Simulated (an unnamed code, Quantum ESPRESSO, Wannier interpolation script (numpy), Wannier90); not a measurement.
# Spin Hall response of ZrN, part 3 of 3

Wanted: a Wannier model of ZrN with spin–orbit coupling and its spin Hall conductivity.

Quantum ESPRESSO and Wannier90; PBE, plane waves, spinors with spin–orbit coupling; Wannier interpolation.

So far. Step 8 (Sums over the zone): The model follows the run's bands within 1.5 eV of the Fermi energy to 34 meV r.m.s. and 108 meV at worst, inside the 50 and 400 meV that were set as limits. Step 8 (Sums over the zone): On the meshes from coarse to fine the spin Hall component z:xy at 300 K reads -72, -109 and -90 (hbar/e) S/cm. The last step changes it by about 22 %, so the sum is not converged.

The database entry behind the starting cell differs from later determinations by our own check (an axis about 0.5 % long against later determinations), so it need not match the best structure at ambient conditions.

**9. Spin Hall conductivity by postw90**

Level of this step: PBE plane-wave DFT on spinors with spin-orbit coupling, PseudoDojo norm-conserving fully relativistic potentials; Wannier interpolation, rigid bands, intrinsic parts (Wannier90).

postw90 gives one component by its own formula, as a check of size and sign.

Input file w.win:

```
(the same file with)
berry = true
berry_task = shc
shc_method = qiao
berry_kmesh = 25 25 25
shc_alpha = 1
shc_beta = 2
shc_gamma = 3
kubo_adpt_smr = false
kubo_smr_fixed_en_width = 0.1
fermi_energy_min = 16.6203
fermi_energy_max = 18.6203
fermi_energy_step = 0.1
```

Launch:

```bash
$ OMP_NUM_THREADS=1 mpirun -n 2 postw90.x w > shc.out
```

The program printed:

```text
[excerpt: banners, tables of k-points and intermediate centres left out]
                                    SYSTEM
                                    ------
                              Lattice Vectors (Ang)
                    a_1     0.000000   2.300000   2.300000
                    a_2     2.300000   0.000000   2.300000
                    a_3     2.300000   2.300000   0.000000
                   Unit Cell Volume:      24.33400  (Ang^3)
                        Reciprocal-Space Vectors (Ang^-1)
                    b_1    -1.365910   1.365910   1.365910
                    b_2     1.365910  -1.365910   1.365910
                    b_3     1.365910   1.365910  -1.365910
 *----------------------------------------------------------------------------*
 |   Site       Fractional Coordinate          Cartesian Coordinate (Ang)     |
 +----------------------------------------------------------------------------+
 | zr   1   0.50000   0.50000   0.50000   |    2.30000   2.30000   2.30000    |
 | n    1   0.00000   0.00000   0.00000   |    0.00000   0.00000   0.00000    |
 *----------------------------------------------------------------------------*
 *-------------------------------- POSTW90 -----------------------------------*
 |  Number of Wannier Functions               :                20             |
 |  Number of electrons per state             :                 1             |
 |  Scissor shift applied to conduction bands :             0.000             |
 |  Number of valence bands                   :       not defined             |
 |  Fermi energy     :      21 steps from   16.620 to   18.620 eV             |
 |  Output verbosity (1=low, 5=high)          :                 1             |
 |  Timing Level (1=low, 5=high)              :                 1             |
[... cut ...]
 +----------------------------------------------------------------------------+
 | Completeness relation is fully satisfied [Eq. (B1), PRB 56, 12847 (1997)]  |
 +----------------------------------------------------------------------------+
 |                  b_k Vectors (Ang^-1) and Weights (Ang^2)                  |
 |                  ----------------------------------------                  |
 |            No.         b_k(x)      b_k(y)      b_k(z)        w_b           |
 |            ---        --------------------------------     --------        |
 +----------------------------------------------------------------------------+
 |                           b_k Directions (Ang^-1)                          |
 |                           -----------------------                          |
 |            No.           x           y           z                         |
 |            ---        --------------------------------                     |
 +----------------------------------------------------------------------------+
 Reading restart information from file w.chk :
 written on   at 19:46:27 ... done
 Reading overlaps from w.mmn in get_AA_R
 Reading spin matrices from w.spn in get_SS_R : Created
 Reading spin matrices from w.spn in get_SHC_R : Created
 Reading overlaps from w.mmn in get_SHC_R
 Properties calculated in module  b e r r y
   * Spin Hall Conductivity
     Qiao's SHC (Phys.Rev.B 98.214402)
     Fermi energy scan
 Calculation started
   k-points       wall      diff
 Interpolation grid: 25 25 25
 Using fixed smearing
       fixed smearing width    0.100 eV
 Output data files related to Spin Hall conductivity:
   * w-shc-fermiscan.dat
 All done: postw90 exiting
```

T = 0 K, mesh [25, 25, 25]. The spin Hall conductivity, z:xy by shift of the Fermi energy, zero at the Fermi energy typed for the model:

```
shift of the Fermi energy (eV)  spin Hall conductivity, z:xy ((hbar/e) S/cm)
                        -1.000                                         -11.2
                        -0.900                                         -11.2
                        -0.800                                         -11.5
                        -0.700                                         -11.4
                        -0.600                                         -11.6
                        -0.500                                         -11.6
                        -0.400                                         -11.2
                        -0.300                                          -8.9
                        -0.200                                          -5.1
                        -0.100                                         -77.8
                         0.000                                         -45.8
                         0.100                                          -132
                         0.200                                           -32
                         0.300                                          -150
                         0.400                                           -63
                         0.500                                          -226
                         0.600                                          12.9
                         0.700                                         -61.7
                         0.800                                         -38.6
                         0.900                                         -85.2
                         1.000                                          -126
```

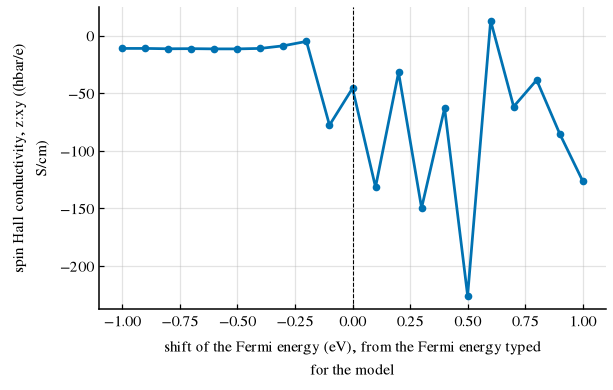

Spin Hall conductivity, z:xy against shift of the Fermi energy.

The scan is centred on the Fermi energy typed for the model. At zero temperature and on this coarse mesh it is a rough check: at zero shift it gives -45.8, and the dense sum at 300 K gave -89.5 for this component. The two also damp close pairs of states differently (0.1 and 0.02 eV), which matters where spin–orbit splittings are that small.

**10. Results**

| Property | Result |
| --- | --- |
| spin Hall conductivity z:xy (spin:current,field) at 300 K | -90 (hbar/e) S/cm |
| orbital Hall conductivity z:xy at 300 K, atom-centred L of all projected shells | 711 (hbar/e) S/cm |
| Wannier functions | 20, miss along the path 34 meV r.m.s. near the Fermi energy |

In words: The spin Hall conductivity z:xy is -90 (hbar/e) S/cm (in doubt, see below). Within ±1.0 eV this spin Hall component is largest in size, about -109, with the Fermi energy shifted by 0.15 eV, and it changes sign in that range; away from zero shift the mesh wasn't checked. In doubt: the spin Hall value (not converged in the mesh). Only the intrinsic part is computed; wherever there are carriers, scattering adds side-jump and skew parts of either sign.

[Logs and program files are shortened in this print: banners, set-up blocks, solver, clock and traceback lines can be left out without a mark of their own.]

[Logs are printed without paths, hosts, clocks, repeated set-up lines and the standing remarks that a program may print on its own settings, such as how far it seeks lower states.]

[Hosts, paths, dates, database ids (printed as entryN), source tags and the programs' standing remarks are cut or masked in the printed files.]

[Where a cell is said to come from a database of computed structures, the database is the Materials Project.]

[Lattice constants of own cells that a recipe calls measured were typed without a cited source.]

[This study's Quantum ESPRESSO runs used version 7.5.]
